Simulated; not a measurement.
# Single-point calculation of CsCaF$_{3}$

- system: CsCaF$_{3}$ (Pm-3m, 5 atoms in the cell)
- method: DFT, PBE, plane waves, PAW, no spin polarisation

The structure derives from a Materials Project entry. The geometry comes from this level: r2SCAN. Figures and captions count atoms from 1; the log counts them from 0 in places.

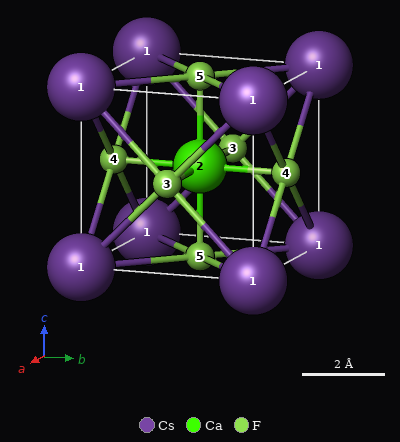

*The input geometry (ball-and-stick view of the cell of the calculation, seen slightly off an axis; atoms are numbered from 1 in the order of the input). An atom can appear more than once, as a periodic image.*

The input
```yaml
crystal:
  lattice:
    - [4.5160911771, 0.0, 0.0]
    - [0.0, 4.5160911771, 0.0]
    - [0.0, 0.0, 4.5160911771]
  atoms:
    - { symbol: Cs, position: [0.0, 0.0, 0.0] }
    - { symbol: Ca, position: [0.5, 0.5, 0.5] }
    - { symbol: F, position: [0.0, 0.5, 0.5] }
    - { symbol: F, position: [0.5, 0.0, 0.5] }
    - { symbol: F, position: [0.5, 0.5, 0.0] }
kpoints:
  mp_grid: { grid: [6, 6, 6] }
  band_path:
    path:
      - [[0.0, 0.0, 0.0], [-4.670606220284e-52, 0.5, -3.608937120457e-69], [0.5, 0.5, 8.529189818708e-35], [0.0, 0.0, 0.0], [0.5, 0.5, 0.5], [-4.670606220284e-52, 0.5, -3.608937120457e-69]]
      - [[0.5, 0.5, 0.5], [0.5, 0.5, 8.529189818708e-35]]
    npoints: 10
hamiltonian:
  xc: pbe
scf:
  occupations: { method: fermi_dirac, width: 0.02 }
  n_extra_bands: 5
output:
  forces: true
  stress: true
  eigenvalues: true
  write_density: true
  write_potential: true
  elf: true
  volumetric_format: npy
```

Machine: 4 threads of Arm Neoverse V2, 24 GiB of memory available, shared host.

Run as:
```bash
dft run input.yaml --threads 4 --pin off --max-ram 5529MiB --backend cpu --events-out ev --progress --plain --runs-dir out
```

What the program printed
```
scf.n_extra_bands = 5 over 20 filled bands (N_el = 40.0): the run solves 25 bands
Engine: dft, aarch64-unknown-linux-gnu
Pseudopotentials: kind: paw
Pseudopotential: Cs, paw, valence charge 9, recommended cutoff 420 eV (normal), Cs.paw
Pseudopotential: Ca, paw, valence charge 10, recommended cutoff 420 eV (normal), Ca.paw
Pseudopotential: F, paw, valence charge 7, recommended cutoff 420 eV (normal), F.paw
Functional definition: PBE
  parameter kappa = 0.804
  parameter beta = 0.06672455060314922
  exchange = pbe_x(kappa = kappa, mu = beta*pi^2/3)
  correlation = pbe_c(beta = beta)
Crystal: 5 atoms, lattice volume = 92.106 Å³
Basis set: ecut = 420 eV, 1791 PW (Γ), exchange–correlation on 64×64×64 points (8 copies of the dense FFT grid, shifted against one another)
Bands: 25, of which v1, the nominal top of the filled ones, is band 20 counted from 1 (19 counted from 0)
Symmetry: 48 space group operations
Space group: Pm-3m (ITA 221), of the structure as read, at distance tolerance 4.5e-5 Å
k-points: 20 of 216
Non-local potential: Cs, projectors of the file, l = 0: 3, l = 1: 2, l = 2: 2, l = 3: 2
Non-local potential: Ca, projectors of the file, l = 0: 3, l = 1: 2, l = 2: 2
Non-local potential: F, projectors of the file, l = 0: 2, l = 1: 2, l = 2: 1
PAW form: soft (Blöchl's): semilocal exchange-correlation on the pseudo side does not see the compensation charge
PAW one-centre angular grid: Cs, 194 points (default); XC on 64 Gauss nodes
PAW one-centre angular grid: Ca, 110 points (default); XC on 64 Gauss nodes
PAW one-centre angular grid: F, 110 points (default); XC on 64 Gauss nodes
Initial density: superposition of atomic densities (neutral atoms: chi_scale 0, normalization atom), corrected by the library's trained network
Initial wavefunctions: pseudopotential atomic-orbital guess
Functional: x = pbe(κ = 0.804, μ = 0.2195149727645171), c = pbe(β = 0.06672455060314922)
SCF iter   1: F=—  HF=-9921.669340 eV  |F-HF|=—  |Δ(HF+E_count)|=         —  Δρ=4.11e-4  dr2=7.34e-5  ethr=1.77e-3  ⟨swp⟩=9.8  Hψ=2860  notcnv=0
preconditioner: auto → Resta (q_TF=auto, 2.374 Å⁻¹)  ε∞=3.0  [insulator: Δε(μ)=7.201 eV  Ē_g=16.786 eV  σ=0.020 eV  W_gap=1.00  n_scr=18 (ndim 8)  ℏωp=23.9 eV  f_vac=0.031  D(μ)=0.00/eV (n_scr^D=0)  ε∞_Penn≈3.0]
SCF iter   2: F=—  HF=-9921.669222 eV  |F-HF|=—  |Δ(HF+E_count)|=   1.18e-4  Δρ=2.25e-4  dr2=2.14e-5  ethr=1.83e-7  ⟨swp⟩=3.1  Hψ=1447  notcnv=0  defer=17
SCF iter   3: F=—  HF=-9921.669361 eV  |F-HF|=—  |Δ(HF+E_count)|=   1.39e-4  Δρ=1.59e-4  dr2=1.46e-5  ethr=5.34e-8  ⟨swp⟩=2.0  Hψ=860  notcnv=0  defer=18
SCF iter   4: F=—  HF=-9921.669358 eV  |F-HF|=—  |Δ(HF+E_count)|=   2.40e-6  Δρ=3.34e-5  dr2=9.33e-7  ethr=3.65e-8  ⟨swp⟩=2.0  Hψ=660  notcnv=0  defer=17
iter 5 did not close the SCF: its close was put off for the readings that it lacked (scf_convergence_deferred on its scf_iter line)
SCF iter   5: F=-9921.669359 eV  HF=-9921.669359 eV  |F-HF|=1.50e-7  |Δ(HF+E_count)|=   4.60e-7  Δρ=9.71e-6  dr2=4.92e-8  ethr=2.33e-9  ⟨swp⟩=2.0  Hψ=720  notcnv=0  defer=17
SCF iter   6: F=-9921.669359 eV  HF=-9921.669359 eV  |F-HF|=5.34e-9  |Δ(HF+E_count)|=   1.66e-7  Δρ=3.64e-6  dr2=9.25e-9  ethr=1.23e-10  ⟨swp⟩=9.4  Hψ=3252  notcnv=0
SCF 1 converged in 6 iterations: F = -9921.669359 eV  dr2 = 9.25e-9
  greatest PAW one-centre occupation: 0.995 electrons in one spin orbital (limit 2), on the Ca atom at site 1 (counted from 0), in its partial waves of l = 0
```

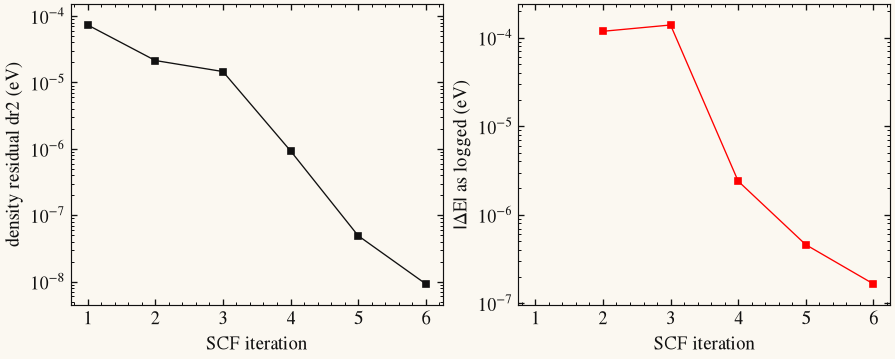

*Convergence of the self-consistent field: density residual dr2 and size of the energy change against the SCF iteration.*

The residual falls at every step.

```
NSCF: frozen V_eff on 62 k-points
SCF converged after 6 iterations
Free energy (F): -9921.669359 eV
Harris-Foulkes:  -9921.669359 eV  (|F-HF|=5.34e-9)
Internal energy: -9921.669359 eV  (E = F + TS)
E sigma→0 (E₀):  -9921.669359 eV
Fermi energy:    6.327550 eV
--- Per-component energies (eV) ---
  E_band       = -249.353238
  E_kinetic    = 1044.706860
  E_local      = -2878.098675  (includes V_loc(G=0)·N_el)
  E_nonlocal   = 313.721917
  E_hartree    = 1081.602055
  E_xc         = -554.931159
  E_vxc        = -609.598785  (∫ρ·V_xc dr)
  E_paw        = -6526.560527  (= ΣΔE_a)
  E_vpaw       = -283.298295  (= ΣTr[D̂ρ^β])
  E_aug_tail   = 0.006227  (compensation charges beyond the density's cutoff)
  E_ewald      = -2402.116057
  E_smearing   = -0.000000  (= −TS)
  E_closure    = 0.000000  (closes the sum)
  Σ components = -9921.669359   (vs F -9921.669359, Δ=0.00e0)
--- Forces (eV/Å), atoms counted from 1 ---
  atom   1  Cs    -0.00000000    -0.00000000    -0.00000000
  atom   2  Ca     0.00000000    -0.00000000    -0.00000000
  atom   3  F      0.00000000     0.00000000     0.00000000
  atom   4  F     -0.00000000    -0.00000000     0.00000000
  atom   5  F      0.00000000     0.00000000     0.00000000
  max |Σ_I F_I| component: 6.40e-29 eV/Å
--- Stress (GPa, compression-positive) ---
        2.185349       0.000000       0.000000
        0.000000       2.185349       0.000000
        0.000000       0.000000       2.185349
  P = ⅓ Tr σ = 2.1853 GPa (21.853 kbar)
--- Band table (eV; the first three rows and the last of 20) ---
  k-point 0: bands = ["-32.9522", "-16.5370", "-16.3404", "-16.3404", "-14.5418", "-14.0789", "-14.0789", "-14.0789", "-1.5548", "-1.5548", "-1.5548", "2.0829", "2.0829", "2.0829", "2.3163", "2.3163", "2.3163", "2.6707", "2.6707", "2.6707", "9.8959", "10.8923", "10.8923", "11.2768", "11.2768"]
  k-point 1: bands = ["-32.9512", "-16.5849", "-16.4115", "-16.3398", "-14.5560", "-14.0779", "-14.0779", "-13.8886", "-1.5728", "-1.5246", "-1.5246", "1.9045", "2.0555", "2.0555", "2.2780", "2.2843", "2.2843", "2.4719", "2.6264", "2.6264", "10.3025", "11.0973", "11.2753", "11.3666", "11.4864"]
  k-point 2: bands = ["-32.9491", "-16.7612", "-16.4299", "-16.3386", "-14.5834", "-14.0757", "-14.0757", "-13.5491", "-1.6081", "-1.4614", "-1.4614", "1.5233", "1.9558", "1.9558", "2.1540", "2.2048", "2.2806", "2.2806", "2.5244", "2.5244", "11.0796", "11.5699", "11.5783", "11.9832", "11.9832"]
  k-point 19: bands = ["-32.9400", "-16.8200", "-16.8200", "-16.8200", "-14.5802", "-13.3879", "-13.3879", "-13.3879", "-2.0255", "-2.0255", "-2.0255", "1.0025", "1.4537", "1.4537", "2.2201", "2.2201", "2.2201", "2.6973", "2.6973", "2.6973", "11.6882", "11.6882", "11.6882", "12.8444", "12.8444"]
```

File v_z.tsv
```
# z_ang	v_es[eV]	v_tot[eV]
# format = dft-planar-average/11
# xc	pbe
# density_cutoff_ev	1680
# datasets	Cs=:simpson_from_first_knot:soft	Ca=:simpson_from_first_knot:soft	F=:simpson_from_first_knot:soft
# lattice	4.516091177	0.000000000	0.000000000
# lattice	0.000000000	4.516091177	0.000000000
# lattice	0.000000000	0.000000000	4.516091177
# sites	5
# site	55	0.000000000	0.000000000	0.000000000
# site	20	2.258045589	2.258045589	2.258045589
# site	9	0.000000000	2.258045589	2.258045589
# site	9	2.258045589	0.000000000	2.258045589
# site	9	2.258045589	2.258045589	0.000000000
0.000000	9.185186e-1	-9.981145e0
0.141128	1.123378e0	-9.652208e0
0.282256	1.769616e0	-8.592172e0
0.423384	2.774188e0	-6.969083e0
0.564511	4.033269e0	-4.911108e0
0.705639	5.251936e0	-2.898448e0
0.846767	6.162299e0	-1.255830e0
0.987895	6.957398e0	8.002402e-2
1.129023	7.484973e0	8.998836e-1
1.270151	7.568392e0	9.163204e-1
1.411278	7.250784e0	1.098659e-2
1.552406	6.398896e0	-1.714983e0
1.693534	4.386458e0	-4.802819e0
1.834662	1.834130e0	-8.437573e0
1.975790	-4.252274e-1	-1.156627e1
2.116918	-1.956869e0	-1.367822e1
2.258046	-2.461025e0	-1.441362e1
2.399173	-1.956869e0	-1.367822e1
2.540301	-4.252274e-1	-1.156627e1
2.681429	1.834130e0	-8.437573e0
2.822557	4.386458e0	-4.802819e0
2.963685	6.398896e0	-1.714983e0
3.104813	7.250784e0	1.098659e-2
3.245941	7.568392e0	9.163204e-1
3.387068	7.484973e0	8.998836e-1
3.528196	6.957398e0	8.002402e-2
3.669324	6.162299e0	-1.255830e0
3.810452	5.251936e0	-2.898448e0
3.951580	4.033269e0	-4.911108e0
4.092708	2.774188e0	-6.969083e0
4.233835	1.769616e0	-8.592172e0
4.374963	1.123378e0	-9.652208e0
```

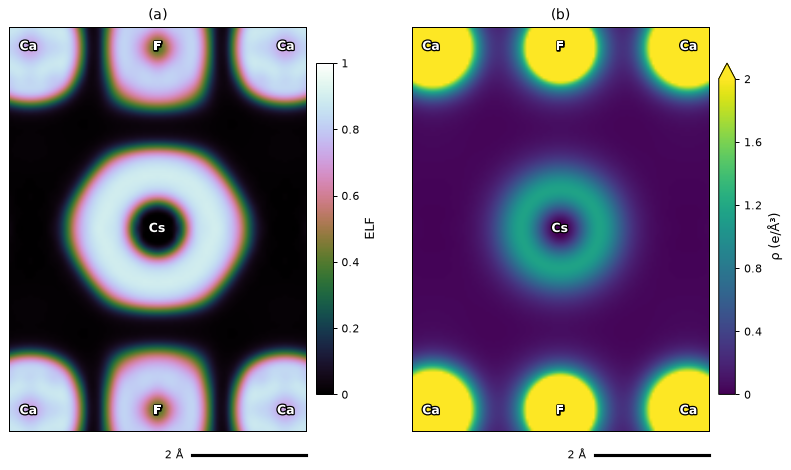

*(a) electron localisation function; (b) valence charge density (pseudo) on the (101̄) plane of the conventional cell.*

The section cuts through Cs, Ca and F sites. Ca–F (2.26 Å): ρ at the midpoint is about 0.3 e/Å³; the ELF peaks at about 0.80 in the valence shell of F, 0.6 Å from its nucleus, and drops to about 0.05 between the two atoms (ionic bonding with no shared pair). Away from the nuclei the density in this plane falls to 0.01 e/Å³ at its lowest. The strong features right at Cs and Ca lie inside the PAW spheres (semicore, d or f shells) and say nothing about bonding. In a PAW calculation such maps are meaningful between the atoms, not at the nuclei.

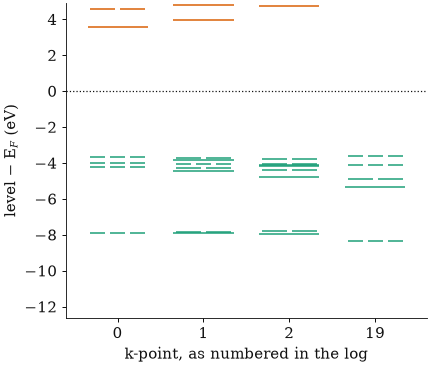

*Kohn–Sham levels near the Fermi level (dotted) at the few k-points that the log prints; levels within 0.02 eV of each other stand side by side.*

Among these points the highest filled and lowest empty levels are 7.20 eV apart, which is the gap on the mesh.

Key numbers

| quantity | value |
| --- | --- |
| outcome | converged |
| space group (tolerance 0.01 Å) | Pm-3m (221) |
| electrons treated | 40 |
| free energy | −9921.6694 eV |
| Fermi energy | 6.328 eV |
| gap on the k-point mesh | 7.20 eV |
| pressure | 2.19 GPa |
| largest force (length of the vector) | under 0.001 eV/Å |
| wall time | 1.8 s (CPU time 6.3 s) |
| peak memory | 0.4 GiB |
